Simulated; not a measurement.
## Electronic structure of BN in real space

The calculation's input:

```
crystal:
  lattice:
    - [1.2694774703, 0.7329331592, 3.2955578494]
    - [-1.2694774703, 0.7329331592, 3.2955578494]
    - [0.0, -1.4658663184, 3.2955578494]
  atoms:
    - { symbol: B, position: [1.0021830937, 1.0021830937, 1.0021830937] }
    - { symbol: "N", position: [0.3308178201, 0.3308178201, 0.3308178201] }
basis:
  ecutwfc: 520.0
kpoints:
  mp_grid: { grid: [12, 12, 12] }
hamiltonian:
  xc: pbe
  pseudopotentials: { kind: paw, paw: { folder: soft_1 } }
  dispersion: d3bj
scf:
  occupations: { method: gaussian, width: 0.05 }
output:
  forces: true
  stress: true
  eigenvalues: true
  write_density: true
  write_potential: true
  elf: true
  volumetric_format: npy
```

Command:

```sh
dft run input.yaml --threads 1 --pin off --max-ram 2048MiB --backend cpu --events-out ev --progress --plain --runs-dir out
```

Below, planes, directions and counts refer to the conventional cell (a = 2.54 Å, b = 2.54 Å, c = 9.89 Å, α = 90.00°, β = 90.00°, γ = 120.00°).

Space group R3m; a structure from a database of computed crystals, not necessarily the ambient phase; changed on purpose from its base cell (mode 4 frozen in at +0.025 Å, equal normal strain along x and y +0.0133); not relaxed (largest force 0.6 eV/Å); computed pressure about −9 GPa in this cell; PAW files of the earlier set (soft_1).

Method: DFT PBE+D3(BJ), scalar-relativistic, plane waves, PAW.

In a PAW calculation such maps are meaningful between the atoms, not at the nuclei.

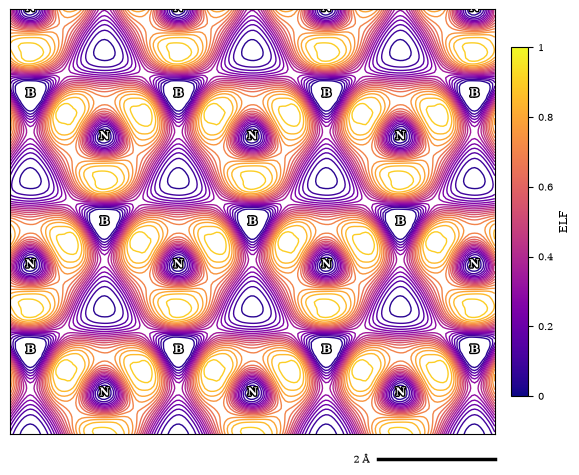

Figure 1. Electron localisation function on the (001) plane of the conventional cell.

Interpret the plot.

Atoms in the plane: B and N. B–N (1.47 Å): the ELF peaks at about 0.95 between the atoms; a shared but strongly polarised pair.

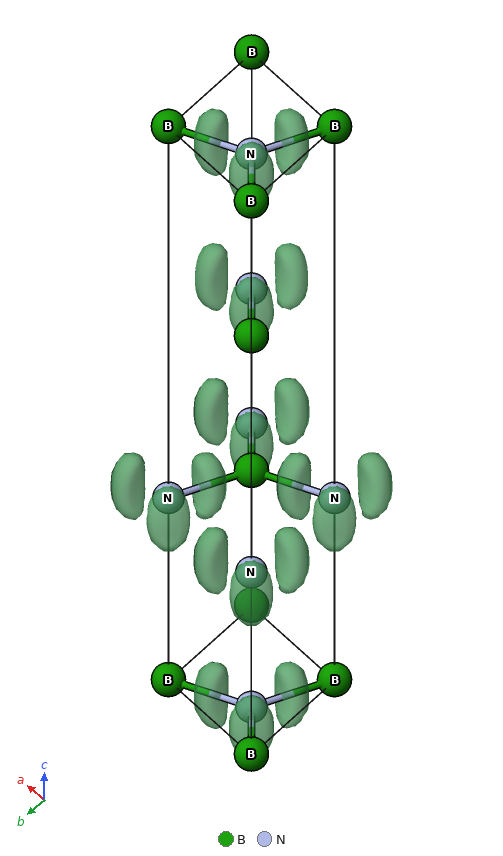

Figure 2. Isosurface of the electron localisation function at 0.85 (green), seen at an oblique angle. Core shells and regions of very low density are left out. Sticks mark near contacts.

Where are the electrons localised?

At this value the surface marks out nine regions between bonded B–N atoms (shared pairs), counted in one cell of 6 atoms. Any copies at cell faces, edges or corners count once.

Does the calculation give a band gap?

It is gapped, with a Kohn–Sham gap of 4.2 eV on the k-point mesh, an upper bound to the gap of this method.

The PBE+D3(BJ) single point behind this (2 atoms in its input) needed 4.1 s on one thread of Intel Xeon Platinum 8488C (Sapphire Rapids), with a peak memory of 0.39 GiB. The host was shared, so the time is rough. The program was a development build.
